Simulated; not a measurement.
# Collinear magnetic orders of GdCl3

Wanted: the moments of GdCl3 and the energy of each order that was tried.

Method: PBE with U = 3.6 eV on Gd f; plane-wave spin-polarised DFT, collinear, default PAW files, self-consistent single point.

**1. Set-up**

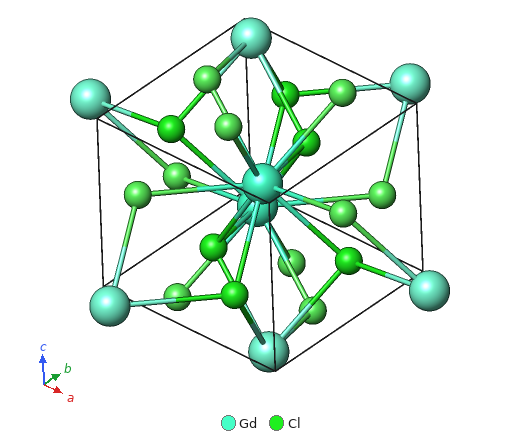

The cell as given, slightly off an axis (gadolinium teal, chlorine green). Some periodic images of atoms are drawn too.

**2. Order 1, typed as ferro ++**

The density is converged from the given moments; the state reached depends on that start.

All moments start parallel, the simplest order.

Input file input.yaml:

```yaml
crystal:
  lattice:
    - [7.363, 0.0, 0.0]
    - [-3.6815, 6.3765450481, 0.0]
    - [0.0, 0.0, 4.105]
  atoms:
    - { symbol: Gd, position: [0.3333333333, 0.6666666667, 0.25], spin: 7.0 }
    - { symbol: Gd, position: [0.6666666667, 0.3333333333, 0.75], spin: 7.0 }
    - { symbol: Cl, position: [0.39, 0.3027, 0.25] }
    - { symbol: Cl, position: [0.0873, 0.39, 0.75] }
    - { symbol: Cl, position: [0.6973, 0.0873, 0.25] }
    - { symbol: Cl, position: [0.61, 0.6973, 0.75] }
    - { symbol: Cl, position: [0.9127, 0.61, 0.25] }
    - { symbol: Cl, position: [0.3027, 0.9127, 0.75] }
magnetization:
  spin_polarized: true
kpoints:
  mp_grid: { grid: [5, 5, 7] }
hamiltonian:
  xc: pbe
  hubbard: { sites: [{ species: Gd, l: f, u_eff: 3.6 }] }
scf:
  occupations: { method: fermi_dirac, width: 0.1 }
checkpoint:
  write: ground.run
  compress: false
  write_wavefunctions: false
  write_every: 100000
```

Started as:

```sh
$ dft run input.yaml --threads 8 --pin off --max-ram 15360MiB --backend cpu --events-out ev --progress --plain --runs-dir out
```

Numbers of over 12 decimals in the logs are rounded to 6 here.

Output:

```text
Gd: projections on atomic orbitals take those of the free atom [Kr 4d10] 4f7 5s2 5p6 5d1 6s2, of charge +0.00 (hamiltonian.pseudopotentials.projection_atoms); the dataset's partial waves leave at most 2.5e-4 of an orbital's norm unspanned inside its sphere
Cl: projections on atomic orbitals take those of the free atom [Ne] 3s2 3p5, of charge +0.00 (hamiltonian.pseudopotentials.projection_atoms); the dataset's partial waves leave at most 2.1e-7 of an orbital's norm unspanned inside its sphere
Engine: dft, aarch64-unknown-linux-gnu
Pseudopotentials: kind: paw
Pseudopotential: Gd, paw, valence charge 18, recommended cutoff 420 eV (normal), Gd.paw
Pseudopotential: Cl, paw, valence charge 7, recommended cutoff 420 eV (normal), Cl.paw
Functional definition: PBE
  parameter kappa = 0.804
  parameter beta = 0.066725
  exchange = pbe_x(kappa = kappa, mu = beta*pi^2/3)
  correlation = pbe_c(beta = beta)
Crystal: 8 atoms, lattice volume = 192.732 Å³
Basis set: ecut = 420 eV, 3781 PW (Γ)
Bands: 56, of which v1, the nominal top of the filled ones, is band 39 counted from 1 (38 counted from 0)
Symmetry: 12 space group operations
Space group: P63/m (ITA 176), of the structure as read, at distance tolerance 5.8e-5 Å
Magnetic group: BNS 176.143 (UNI 1373), of the structure as read, at distance tolerance 5.8e-5 Å
k-points: 20 of 175
Non-local potential: Gd, projectors of the file, l = 0: 3, l = 1: 2, l = 2: 2, l = 3: 3
Non-local potential: Cl, projectors of the file, l = 0: 2, l = 1: 2, l = 2: 2
PAW form: soft (Blöchl's): semilocal exchange-correlation on the pseudo side does not see the compensation charge
PAW one-centre angular grid: Gd, 590 points (default); XC on 64 Gauss nodes
PAW one-centre angular grid: Cl, 110 points (default); XC on 64 Gauss nodes
Initial density: superposition of atomic densities (chi_scale 0.1, normalization cell, long waves kept (reshape's long-wave potential 0.09 eV rms))
Starting moments: Σ|m| = 14 μB on 2 of 8 sites
Initial wavefunctions: pseudopotential atomic-orbital guess
Functional: x = pbe(κ = 0.804, μ = 0.219515), c = pbe(β = 0.066725)
SCF iter   1: F=—  HF=-25165.138762 eV  |F-HF|=—  |Δ(HF+E_count)|=         —  Δρ=4.69e-2 (↑4.69e-2 ↓3.63e-2)  dr2=3.32e1  dr2_m=1.65e-1  M=13.738 μB ∫|m|=13.894 μB  β_m=0.30  ethr=3.10e-3  ⟨swp⟩=7.3  Hψ=8595  notcnv=0
Mixer restart at iter 1: flushing history
preconditioner: auto → Resta (q_TF=auto, 2.346 Å⁻¹)  ε∞=6.4  [insulator: Δε(μ)=0.381 eV  Ē_g=9.503 eV  σ=0.100 eV  W_gap=0.63  n_scr=44 (ndim 8)  ℏωp=22.1 eV  f_vac=0.077  D(μ)=4.45/eV (n_scr^D=32)  ε∞_Penn≈6.4]
spin=Collinear: Resta preconditioning applied to the charge; magnetization (m = ρ↑ − ρ↓) channel mixes plain (no charge-response kernel on spin).
SCF iter   2: F=—  HF=-25159.754037 eV  |F-HF|=—  |Δ(HF+E_count)|=    5.38e0  Δρ=2.19e-2 (↑2.19e-2 ↓1.77e-2)  dr2=6.52e0  dr2_m=2.16e-1  M=13.956 μB ∫|m|=13.967 μB  β_m=0.38  ethr=3.10e-3  ⟨swp⟩=3.8  Hψ=5171  notcnv=0  defer=92
SCF iter   3: F=—  HF=-25158.336928 eV  |F-HF|=—  |Δ(HF+E_count)|=    1.42e0  Δρ=1.28e-2 (↑1.07e-2 ↓1.28e-2)  dr2=1.06e0  dr2_m=1.57e-1  M=13.996 μB ∫|m|=14.007 μB  β_m=0.54  ethr=3.10e-3  ⟨swp⟩=3.2  Hψ=4045  notcnv=0  defer=92
SCF iter   4: F=—  HF=-25158.841523 eV  |F-HF|=—  |Δ(HF+E_count)|=   5.05e-1  Δρ=9.10e-3 (↑2.27e-3 ↓9.10e-3)  dr2=1.85e-1  dr2_m=3.92e-2  M=14.000 μB ∫|m|=14.114 μB  β_m=0.77  ethr=1.36e-3  ⟨swp⟩=3.0  Hψ=4582  notcnv=0  defer=97
SCF iter   5: F=—  HF=-25159.183286 eV  |F-HF|=—  |Δ(HF+E_count)|=   3.42e-1  Δρ=1.47e-3 (↑9.41e-4 ↓1.47e-3)  dr2=1.66e-2  dr2_m=8.79e-4  M=14.000 μB ∫|m|=14.239 μB  β_m=0.80  ethr=2.37e-4  ⟨swp⟩=2.5  Hψ=4544  notcnv=0  defer=97
SCF iter   6: F=—  HF=-25159.182837 eV  |F-HF|=—  |Δ(HF+E_count)|=   4.49e-4  Δρ=3.22e-4 (↑3.22e-4 ↓3.15e-4)  dr2=2.17e-3  dr2_m=2.54e-6  M=14.000 μB ∫|m|=14.253 μB  β_m=0.90  ethr=2.13e-5  ⟨swp⟩=2.2  Hψ=3824  notcnv=0  defer=97
SCF iter   7: F=—  HF=-25159.184321 eV  |F-HF|=—  |Δ(HF+E_count)|=   1.48e-3  Δρ=1.43e-4 (↑1.43e-4 ↓1.31e-4)  dr2=5.32e-4  dr2_m=1.40e-6  M=14.000 μB ∫|m|=14.252 μB  β_m=0.95  ethr=2.79e-6  ⟨swp⟩=2.0  Hψ=3650  notcnv=0  defer=97
SCF iter   8: F=—  HF=-25159.184636 eV  |F-HF|=—  |Δ(HF+E_count)|=   3.16e-4  Δρ=5.21e-5 (↑3.42e-5 ↓5.21e-5)  dr2=3.69e-5  dr2_m=5.74e-7  M=14.000 μB ∫|m|=14.252 μB  β_m=0.98  ethr=6.83e-7  ⟨swp⟩=2.5  Hψ=3520  notcnv=0  defer=97
SCF iter   9: F=—  HF=-25159.184670 eV  |F-HF|=—  |Δ(HF+E_count)|=   3.37e-5  Δρ=1.98e-5 (↑1.93e-5 ↓1.98e-5)  dr2=5.70e-6  dr2_m=1.59e-7  M=14.000 μB ∫|m|=14.252 μB  β_m=0.99  ethr=4.73e-8  ⟨swp⟩=2.0  Hψ=3496  notcnv=0  defer=97
SCF iter  10: F=—  HF=-25159.184670 eV  |F-HF|=—  |Δ(HF+E_count)|=   4.68e-7  Δρ=3.04e-6 (↑3.04e-6 ↓2.55e-6)  dr2=7.64e-8  dr2_m=2.68e-9  M=14.000 μB ∫|m|=14.252 μB  β_m=0.99  ethr=7.31e-9  ⟨swp⟩=2.5  Hψ=3956  notcnv=0  defer=97
SCF iter  11: F=-25159.184670 eV  HF=-25159.184670 eV  |F-HF|=7.32e-9  |Δ(HF+E_count)|=   8.71e-8  Δρ=7.96e-7 (↑7.96e-7 ↓6.95e-7)  dr2=4.59e-9  dr2_m=2.04e-10  M=14.000 μB ∫|m|=14.252 μB  ethr=9.80e-11  ⟨swp⟩=1.0  Hψ=6200  notcnv=0
SCF 1 converged in 11 iterations: F = -25159.184670 eV  dr2 = 4.59e-9
  greatest PAW one-centre occupation: 0.998 electrons in one spin orbital (limit 2), on the Gd atom at site 1 (counted from 0), in its partial waves of l = 0
SCF converged after 11 iterations
Magnetization: 14.0000 μB (46.0000 up, 32.0000 down)
Absolute magnetization: 14.2517 μB (∫|ρ↑−ρ↓|, with the PAW one-centre terms)
Spin contamination: 0.0186 ħ² per cell (⟨S²⟩ above its minimum at these occupations)
Per-site moments (μB) at R_I (Å): [(6.973680, 1.163361), (6.973680, 1.163361), (-0.017841, 1.163361), (-0.017841, 1.163361), (-0.017841, 1.163361), (-0.017841, 1.163361), (-0.017841, 1.163361), (-0.017841, 1.163361)]
Free energy (F): -25159.184670 eV
Harris-Foulkes:  -25159.184670 eV  (|F-HF|=7.32e-9)
Internal energy: -25159.184670 eV  (E = F + TS)
E sigma→0 (E₀):  -25159.184670 eV
Entropy (-TS):   -0.000000 eV (-0.000 meV/atom)
Fermi energy:    6.889586 eV
--- Per-component energies (eV) ---
  E_band       = -296.144201
  E_kinetic    = 1774.407230
  E_local      = -7082.846054  (includes V_loc(G=0)·N_el)
  E_nonlocal   = 745.246900
  E_hartree    = 2860.314596
  E_xc         = -1113.341248
  E_vxc        = -1243.315516  (∫ρ·V_xc dr)
  E_hubbard    = 0.193702  (on-site DFT+U / exact-exchange correction)
  E_vhub       = -24.990339  (the Hubbard potential's part of the band-sum identity)
  E_paw        = -16852.239537  (= ΣΔE_a)
  E_vpaw       = -185.276337  (= ΣTr[D̂ρ^β])
  E_aug_tail   = 0.000540  (compensation charges beyond the density's cutoff)
  E_ewald      = -5490.920800
  E_smearing   = -0.000000  (= −TS)
  E_closure    = -0.000000  (closes the sum)
  Σ components = -25159.184670   (vs F -25159.184670, Δ=0.00e0)
Occupation matrices written to <dir>
```

The job ended after 5.5 s (8 threads of Arm Neoverse V2, shared host; peak memory 1 GiB; 35 s of CPU time).

Site moment by atom:

| atom | site moment (μB) |
| --- | --- |
| Gd1 | 6.97 |
| Gd2 | 6.97 |
| Cl3 | -0.02 |
| Cl4 | -0.02 |
| Cl5 | -0.02 |
| Cl6 | -0.02 |
| Cl7 | -0.02 |
| Cl8 | -0.02 |

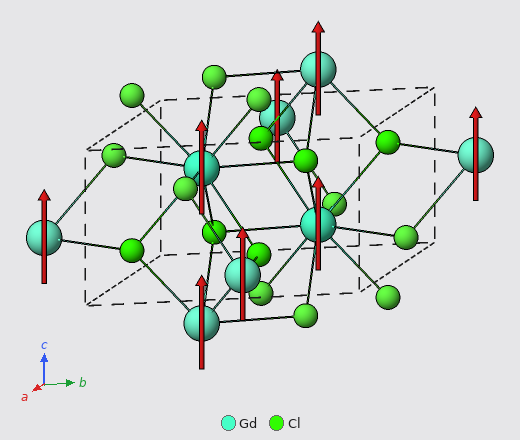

Site moment as arrows, the longest 6.97 μB. Up and down stand for the sign. Arrows give size and sign along the axis of quantisation, drawn up and down the page. Some periodic images of atoms are drawn too.

The run ends ferromagnetic, with moments up to 6.97 μB.

**3. Start 2: antiferro +−**

Opposed moments come next; the k mesh has the same density, so that energies compare.

Edit input.yaml of step 2 so:

```diff
@@ -7,3 +7,3 @@
     - { symbol: Gd, position: [0.3333333333, 0.6666666667, 0.25], spin: 7.0 }
-    - { symbol: Gd, position: [0.6666666667, 0.3333333333, 0.75], spin: 7.0 }
+    - { symbol: Gd, position: [0.6666666667, 0.3333333333, 0.75], spin: -7.0 }
     - { symbol: Cl, position: [0.39, 0.3027, 0.25] }
@@ -28 +28,6 @@
   write_every: 100000
+output:
+  write_density: true
+  write_potential: true
+  elf: true
+  volumetric_format: npy
```

Output:

```text
[...]
Crystal: 8 atoms, lattice volume = 192.732 Å³
Basis set: ecut = 420 eV, 3781 PW (Γ)
Bands: 56, of which v1, the nominal top of the filled ones, is band 39 counted from 1 (38 counted from 0)
Symmetry: 6 space group operations
[...]
k-points: 20 of 175 (time reversal used)
[...]
Starting moments: Σ|m| = 14 μB on 2 of 8 sites
Starting magnetic order: antiferromagnet; an inversion exchanges its spin sublattices: spin-degenerate at every k-point
[...]
SCF iter   1: F=—  HF=-25165.122507 eV  |F-HF|=—  |Δ(HF+E_count)|=         —  Δρ=4.19e-2 (↑4.19e-2 ↓4.19e-2)  dr2=3.32e1  dr2_m=1.62e-1  M=-0.000 μB ∫|m|=13.869 μB  β_m=0.30  ethr=3.10e-3  ⟨swp⟩=5.2  Hψ=8167  notcnv=0  defer=97
[...]
SCF iter  12: F=-25159.182545 eV  HF=-25159.182545 eV  |F-HF|=2.53e-8  |Δ(HF+E_count)|=   2.28e-7  Δρ=1.25e-6 (↑1.25e-6 ↓1.19e-6)  dr2=1.40e-8  dr2_m=1.37e-10  M=-0.000 μB ∫|m|=14.217 μB  ethr=1.28e-10  ⟨swp⟩=9.8  Hψ=8708  notcnv=0
SCF 1 converged in 12 iterations: F = -25159.182545 eV  dr2 = 1.40e-8
[...]
SCF converged after 12 iterations
Magnetization: -0.0000 μB (39.0000 up, 39.0000 down)
Absolute magnetization: 14.2161 μB (∫|ρ↑−ρ↓|, with the PAW one-centre terms)
[...]
Per-site moments (μB) at R_I (Å): [(6.972476, 1.163361), (-6.972476, 1.163361), (0.00552571, 1.163361), (-0.00552564, 1.163361), (0.00552571, 1.163361), (-0.00552564, 1.163361), (0.00552571, 1.163361), (-0.00552564, 1.163361)]
Free energy (F): -25159.182545 eV
[...]
Internal energy: -25159.182544 eV  (E = F + TS)
E sigma→0 (E₀):  -25159.182545 eV
Entropy (-TS):   -0.000000 eV (-0.000 meV/atom)
Fermi energy:    6.890067 eV
[...]
--- Band table (eV; the first three rows and the last of 40) ---
  k-point 0 ↑: bands = [... 35 lower, 4.7389, 5.0203, 5.1950, 5.1950, 8.8019, 8.8482, 8.8482, 8.8563, ... 13 higher]
  k-point 1 ↑: bands = [... 35 lower, 4.6981, 4.7234, 5.0842, 5.0842, 8.8059, 8.8516, 8.8529, 8.8529, ... 13 higher]
  k-point 2 ↑: bands = [... 35 lower, 4.4306, 4.5767, 4.8809, 4.8809, 8.8021, 8.8423, 8.8523, 8.8523, ... 13 higher]
  k-point 19 ↓: bands = [... 35 lower, 4.7474, 4.8440, 4.9204, 5.0108, 8.8094, 8.8332, 8.8400, 8.8432, ... 13 higher]
Occupation matrices written to <dir>
```

It took 9.4 s on 8 threads; peak memory 1 GiB.

Site moment by atom:

| atom | site moment (μB) |
| --- | --- |
| Gd1 | 6.97 |
| Gd2 | -6.97 |
| Cl3 | 0.01 |
| Cl4 | -0.01 |
| Cl5 | 0.01 |
| Cl6 | -0.01 |
| Cl7 | 0.01 |
| Cl8 | -0.01 |

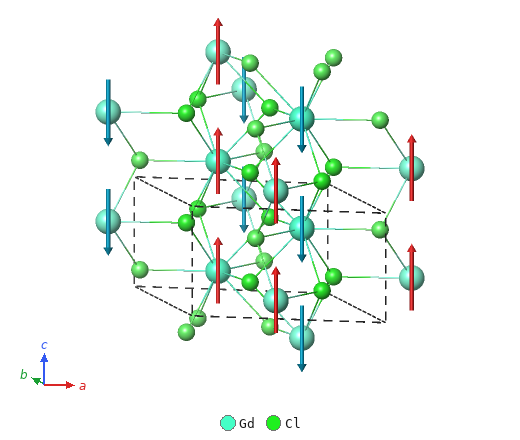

Site moment as arrows, the longest 6.97 μB. Up and down stand for the sign. Arrows give size and sign along the axis of quantisation, drawn up and down the page. The two directions have two colours. 1×1×2 cells are drawn. Some periodic images of atoms are drawn too.

The run ends antiferromagnetic, with moments up to 6.97 μB, 0.266 meV an atom above the first run in free energy.

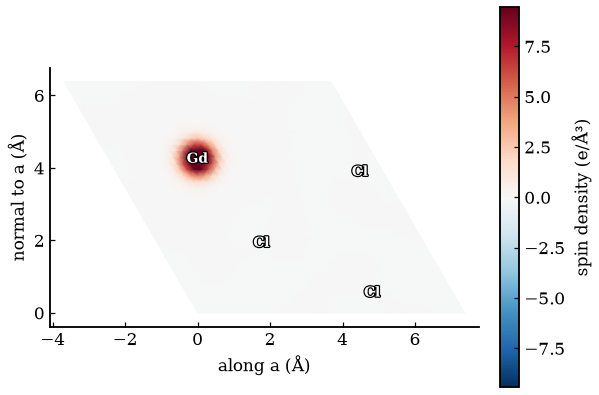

Spin density in the ab plane at fractional z = 0.250, with atoms of Gd and Cl within 0.2 Å of it.

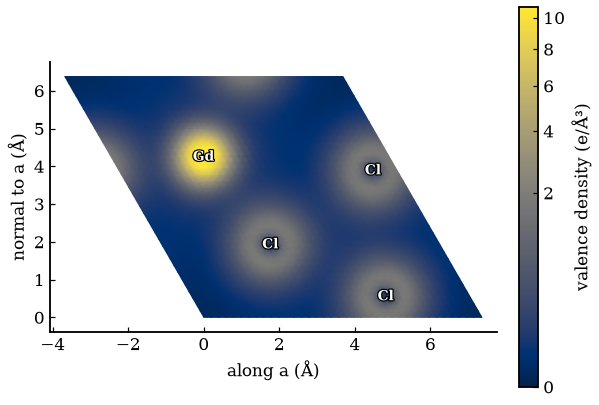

Valence density in the ab plane at fractional z = 0.250, with atoms of Gd and Cl within 0.2 Å of it. It is the smooth field of the valence electrons, not physical close to the nuclei. The colour scale is stretched toward low values.

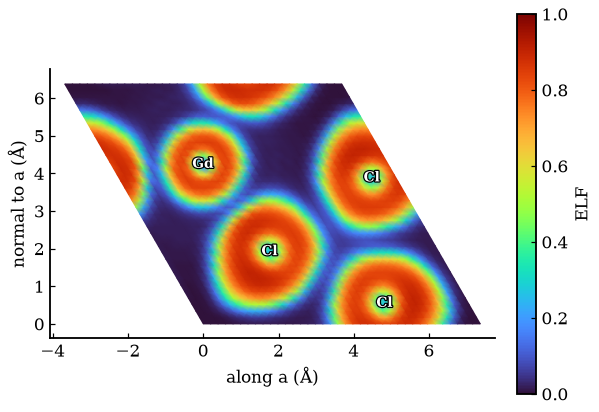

ELF in the ab plane at fractional z = 0.250, with atoms of Gd and Cl within 0.2 Å of it. It is the smooth field of the valence electrons, not physical close to the nuclei.

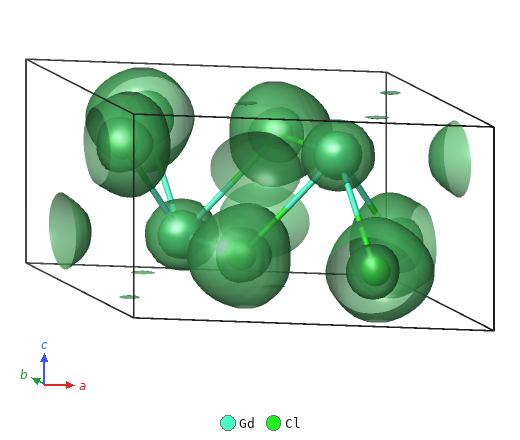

Surface of ELF = 0.82.

**4. Run 3 (antiferro q=(0,1/2,0) +−−+)**

Wavevectors q are in fractions of the reciprocal vectors of the first cell as typed.

This order needs a doubled cell of 16 atoms.

Input file input.yaml:

```yaml
crystal:
  lattice:
    - [7.363, 0.0, 0.0]
    - [-7.363, 12.7530900962, 0.0]
    - [0.0, 0.0, 4.105]
  atoms:
    - { symbol: Gd, position: [0.3333333333, 0.3333333334, 0.25], spin: 7.0 }
    - { symbol: Gd, position: [0.3333333333, 0.8333333333, 0.25], spin: -7.0 }
    - { symbol: Gd, position: [0.6666666667, 0.1666666666, 0.75], spin: -7.0 }
    - { symbol: Gd, position: [0.6666666667, 0.6666666666, 0.75], spin: 7.0 }
    - { symbol: Cl, position: [0.39, 0.15135, 0.25] }
    - { symbol: Cl, position: [0.39, 0.65135, 0.25] }
    - { symbol: Cl, position: [0.0873, 0.195, 0.75] }
    - { symbol: Cl, position: [0.0873, 0.695, 0.75] }
    - { symbol: Cl, position: [0.6973, 0.04365, 0.25] }
    - { symbol: Cl, position: [0.6973, 0.54365, 0.25] }
    - { symbol: Cl, position: [0.61, 0.34865, 0.75] }
    - { symbol: Cl, position: [0.61, 0.84865, 0.75] }
    - { symbol: Cl, position: [0.9127, 0.305, 0.25] }
    - { symbol: Cl, position: [0.9127, 0.805, 0.25] }
    - { symbol: Cl, position: [0.3027, 0.45635, 0.75] }
    - { symbol: Cl, position: [0.3027, 0.95635, 0.75] }
magnetization:
  spin_polarized: true
kpoints:
  mp_grid: { grid: [5, 3, 7] }
hamiltonian:
  xc: pbe
  hubbard: { sites: [{ species: Gd, l: f, u_eff: 3.6 }] }
scf:
  occupations: { method: fermi_dirac, width: 0.1 }
checkpoint:
  write: ground.run
  compress: false
  write_wavefunctions: false
  write_every: 100000
```

Output:

```text
[...]
Crystal: 16 atoms, lattice volume = 385.464 Å³
Basis set: ecut = 420 eV, 7535 PW (Γ)
Bands: 112, of which v1, the nominal top of the filled ones, is band 78 counted from 1 (77 counted from 0)
Symmetry: 4 space group operations
[...]
k-points: 32 of 105
[...]
Free energy (F): -50318.366606 eV
[...]
Internal energy: -50318.366605 eV  (E = F + TS)
E sigma→0 (E₀):  -50318.366606 eV
Entropy (-TS):   -0.000000 eV (-0.000 meV/atom)
Fermi energy:    6.889876 eV
[...]
Occupation matrices written to <dir>
[key lines of the parts left out:]
SCF converged after 16 iterations (9 of them in the search for the orbital order of the open f shells)
Magnetization: 0.0000 μB (78.0000 up, 78.0000 down)
```

Elapsed: 93 s, on 8 threads; peak memory 3.4 GiB; 12 min of CPU time.

Site moment by atom:

| atom | site moment (μB) |
| --- | --- |
| Gd1 | 6.97 |
| Gd2 | -6.97 |
| Gd3 | -6.97 |
| Gd4 | 6.97 |
| Cl5 | 0.01 |
| Cl6 | -0.01 |
| Cl7 | -0.01 |
| Cl8 | 0.01 |
| Cl9 | 0.02 |
| Cl10 | -0.02 |
| Cl11 | -0.01 |
| Cl12 | 0.01 |
| Cl13 | 0.01 |
| Cl14 | -0.01 |
| Cl15 | -0.02 |
| Cl16 | 0.02 |

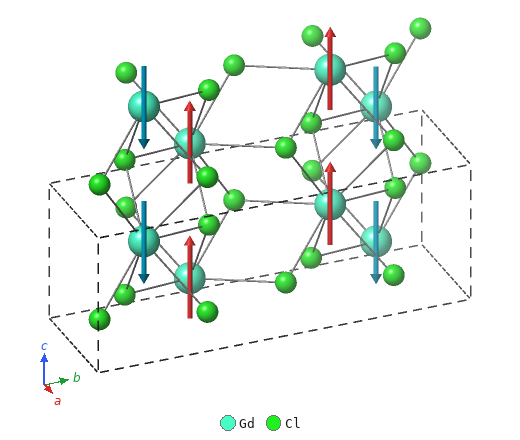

Site moment as arrows, the longest 6.97 μB. Up and down stand for the sign. Arrows give size and sign along the axis of quantisation, drawn up and down the page. The two directions have two colours. 1×1×2 cells are drawn.

The run ends antiferromagnetic, with moments up to 6.97 μB, 0.171 meV an atom above the first run in free energy.

(Part 1 of 2 ends here.)

[Logs and program files are shortened in this print: banners, set-up blocks, solver, clock and traceback lines can be left out without a mark of their own.]

[Logs are printed without paths, hosts, clocks, repeated set-up lines and the standing remarks that a program may print on its own settings, such as how far it seeks lower states.]

[Hosts, paths, dates, database ids (printed as entryN), source tags and the programs' standing remarks are cut or masked in the printed files.]

[Where a cell is said to come from a database of computed structures, the database is the Materials Project.]
